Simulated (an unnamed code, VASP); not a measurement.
# BN: VASP beside the unnamed code, part 3 of 3

Aim: how closely do two programs agree when they are given the same cell, functional and k mesh?  Valence electrons are named where the data sets of a main pair hold unlike numbers.

VASP 6.6.1 and the unnamed code.

So far. Step 4 (Differences): Among the levels compared at these points, filled levels agree within 10 meV and empty ones within 12 meV.

### 6. VASP: band structure, r2SCANh with an exact-exchange share of 0.1

Level of this step: r2SCANh; plane waves and PAW (B, N) (VASP).

The same cell, functional, mesh and smearing now go to VASP, with its own data sets.

The run reads the wave functions of an earlier VASP run, which isn't shown here.

Contents of INCAR:

```
SYSTEM = BN
PREC = Accurate
ENCUT = 520
EDIFF = 1E-06
NELM = 100
ISMEAR = 0
SIGMA = 0.02
LREAL = .FALSE.
ALGO = Normal
LHFCALC = .TRUE.
AEXX = 0.1
METAGGA = R2SCAN
LASPH = .TRUE.
NBANDS = 14
PRECFOCK = Fast
HFRCUT = -1
LORBIT = 11
LWAVE = .FALSE.
LCHARG = .FALSE.
KPAR = 8
```

Contents of POSCAR:

```
BN
1.0
    2.5039900000      0.0000000000      0.0000000000
   -1.2519950000      2.1685189508      0.0000000000
    0.0000000000      0.0000000000      6.6612000000
B N
2 2
Direct
    0.3333333333      0.6666666667      0.2500000000
    0.6666666667      0.3333333333      0.7500000000
    0.3333333333      0.6666666667      0.7500000000
    0.6666666667      0.3333333333      0.2500000000
```

Contents of KPOINTS:

```
Automatic mesh
0
Gamma
6 6 2
0 0 0
```

Contents of KPOINTS_OPT:

```
Line mode
6
Line-mode
Reciprocal
  0.00000000   0.00000000   0.00000000 GAMMA
  0.50000000   0.00000000   0.00000000 M

  0.50000000   0.00000000   0.00000000 M
  0.33333333   0.33333333   0.00000000 K

  0.33333333   0.33333333   0.00000000 K
  0.00000000   0.00000000   0.00000000 GAMMA

  0.00000000   0.00000000   0.00000000 GAMMA
  0.00000000   0.00000000   0.50000000 A

  0.00000000   0.00000000   0.50000000 A
  0.50000000   0.00000000   0.50000000 L

  0.50000000   0.00000000   0.50000000 L
  0.33333333   0.33333333   0.50000000 H

  0.33333333   0.33333333   0.50000000 H
  0.00000000   0.00000000   0.50000000 A

  0.50000000   0.00000000   0.50000000 L
  0.50000000   0.00000000   0.00000000 M

  0.33333333   0.33333333   0.00000000 K
  0.33333333   0.33333333   0.50000000 H
```

PAW data sets: B and N (PBE family, release 64).

Run with:

```sh
$ mpirun -np 8 vasp_std
```

Numbers of over 12 decimals in the logs are rounded to 6 here.

The log of the run:

```text
[banner, memory and clock lines left out]
running    8 mpi-ranks, on    1 nodes
[...]
[... a notice as in an earlier step ...]

 [... a notice as in an earlier step ...]

 LDA part: xc-table for (None), standard interpolation
 found WAVECAR, reading the header
 POSCAR, INCAR and KPOINTS ok, starting setup
[...]
HFRCUT set to (new)   8.534879
 reading WAVECAR
 the WAVECAR file was read successfully
 initial charge from wavefunction
 entering main loop
       N       E                     dE             d eps       ncg     rms          rms(c)
DAV:   1    -0.412287853802E+02   -0.41229E+02   -0.65009E-01   410   0.928E+00    0.836E-01
DAV:   2    -0.412265881968E+02    0.21972E-02   -0.16666E-02   458   0.119E+00    0.488E-01
DAV:   3    -0.412257409345E+02    0.84726E-03   -0.42257E-03   464   0.504E-01    0.284E-01
DAV:   4    -0.412259812642E+02   -0.24033E-03   -0.50750E-04   446   0.176E-01    0.176E-01
[...]
DAV:   9    -0.412261275925E+02   -0.43518E-05   -0.14564E-06   310   0.118E-02    0.138E-02
DAV:  10    -0.412261296025E+02   -0.20100E-05   -0.75234E-07   220   0.855E-03    0.853E-03
DAV:  11    -0.412261305311E+02   -0.92863E-06   -0.25039E-07   232   0.504E-03
   1 F= -.41226131E+02 E0= -.41226131E+02  d E =-.119419E-30
 Start KPOINTS_OPT (optional k-point list driver)
k-point batch [1-14\54]
       N       E                     dE             ncg
DAV:   1    -0.620173129558E+02   -0.90696E+04      392
DAV:   2    -0.129640051503E+04   -0.12344E+04      536
DAV:   3    -0.137112646042E+04   -0.74726E+02      470
DAV:   4    -0.137192140373E+04   -0.79494E+00      524
DAV:   5    -0.137192860593E+04   -0.72022E-02      530
DAV:   6    -0.137192870362E+04   -0.97692E-04      518
DAV:   7    -0.137192870600E+04   -0.23728E-05      422
DAV:   8    -0.137192870609E+04   -0.92328E-07      376
[...]
k-point batch [43-54\54]
       N       E                     dE             ncg
DAV:   1    -0.370527708367E+02   -0.10029E+05      336
DAV:   2    -0.969607883865E+03   -0.93256E+03      432
DAV:   3    -0.101650495966E+04   -0.46897E+02      408
DAV:   4    -0.101695878427E+04   -0.45382E+00      420
DAV:   5    -0.101696183914E+04   -0.30549E-02      420
DAV:   6    -0.101696186539E+04   -0.26247E-04      420
DAV:   7    -0.101696186566E+04   -0.26841E-06      312
```

OUTCAR, selected parts (step 6):

```text
 POSITION                                       TOTAL-FORCE (eV/Angst)
 -----------------------------------------------------------------------------------
     -0.00000      1.44568      1.66530        -0.000000     -0.000000      0.000000
      1.25200      0.72284      4.99590        -0.000000      0.000000      0.000000
     -0.00000      1.44568      4.99590        -0.000000     -0.000000      0.000000
      1.25200      0.72284      1.66530         0.000000      0.000000     -0.000000
 -----------------------------------------------------------------------------------
    total drift:                               -0.000000     -0.000000      0.000000

  FREE ENERGIE OF THE ION-ELECTRON SYSTEM (eV)
  ---------------------------------------------------
  free  energy   TOTEN  =       -41.2261305311 eV

  energy  without entropy=      -41.2261305311  energy(sigma->0) =      -41.22613053

[... 2 parts as in an earlier step ...]

[... 1 further part left out ...]
[key lines of the parts left out:]
E-fermi :   1.7059
```

### 7. Comparison

What differs besides the data sets and the points named for the pairs above, as far as they apply: the cutoff is 500 eV in the unnamed code and 520 eV in VASP. Total energies have different zeros and are not compared.

Both answers:

```tsv
quantity	unnamed code	VASP	difference
gap over the path points (eV)	5.545	5.582	-0.036
```

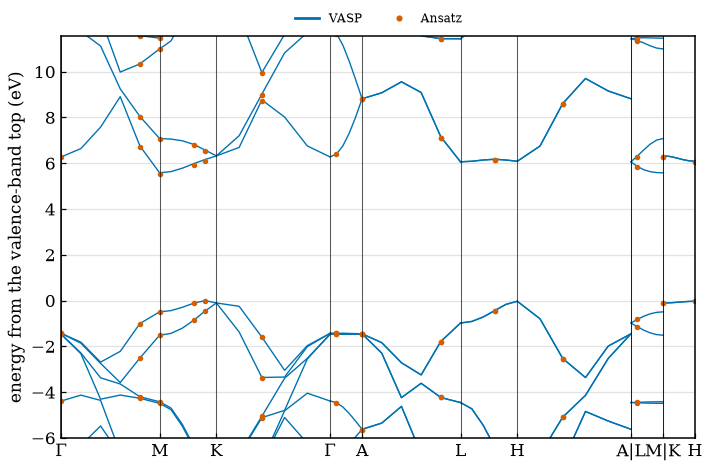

Bands from VASP (lines) and levels from the unnamed code (dots). Dots without a line are higher empty bands that the VASP plot leaves out.

Levels at points of the path, from each program's valence-band top (eV; 4 filled, then empty):

```tsv
k (reciprocal lattice)	unnamed code	VASP
0.000 0.000 0.000	-1.48 -1.48 -1.44 -1.44 6.26 11.87 13.22	-1.47 -1.47 -1.43 -1.43 6.28 11.88 13.16
0.400 0.000 0.000	-4.27 -4.20 -2.52 -1.01 6.72 8.01 10.33	-4.27 -4.20 -2.51 -1.00 6.75 8.04 10.34
0.500 0.000 0.000	-4.49 -4.42 -1.52 -0.49 5.54 7.04 10.97	-4.49 -4.42 -1.51 -0.49 5.58 7.08 10.99
0.400 0.200 0.000	-6.43 -6.34 -0.87 -0.12 5.93 6.78 13.28	-6.43 -6.35 -0.86 -0.11 5.98 6.82 13.29
0.367 0.267 0.000	-7.32 -7.26 -0.46 0.00 6.11 6.52 12.29	-7.32 -7.26 -0.46 0.00 6.16 6.58 12.28
0.200 0.200 0.000	-5.11 -5.05 -3.37 -1.60 8.72 8.99 9.96	-5.12 -5.06 -3.36 -1.59 8.77 9.02 9.96
0.000 0.000 0.100	-1.47 -1.47 -1.44 -1.44 6.39 11.66 13.23	-1.47 -1.47 -1.43 -1.43 6.40 11.68 13.16
0.000 0.000 0.500	-1.46 -1.46 -1.46 -1.46 8.80 8.80 13.29	-1.45 -1.45 -1.45 -1.45 8.82 8.82 13.23
0.400 0.000 0.500	-4.23 -4.23 -1.79 -1.79 7.12 7.12 11.43	-4.24 -4.24 -1.79 -1.79 7.15 7.15 11.44
0.400 0.200 0.500	-6.39 -6.39 -0.45 -0.45 6.13 6.13 13.93	-6.39 -6.39 -0.44 -0.44 6.17 6.17 13.94
```

Among the levels compared at these points, filled levels agree within 10 meV and empty ones within 63 meV.

### 8. Outcome

- largest difference of a filled level at the path points (band structure, B3LYP with an exact-exchange share of 0.2): 9.8 meV
- largest difference of a filled level at the path points (band structure, r2SCANh with an exact-exchange share of 0.1): 10 meV

**Reading.** The largest difference of a filled level at the path points is 10 meV (band structure, r2SCANh with an exact-exchange share of 0.1), within the 80 meV picked in this series as the mark of a large difference. Such differences can come from data sets, numerical settings and the points named under the comparisons, not from the functional's error against experiment.

[Lines on the potential files, build, host, timing and source positions are cut from VASP's logs without a mark.]

[Logs are printed without paths, hosts, clocks, repeated set-up lines and the standing remarks that a program may print on its own settings, such as how far it seeks lower states.]

[Hosts, paths, dates, database ids (printed as entryN), source tags and the programs' standing remarks are cut or masked in the printed files.]
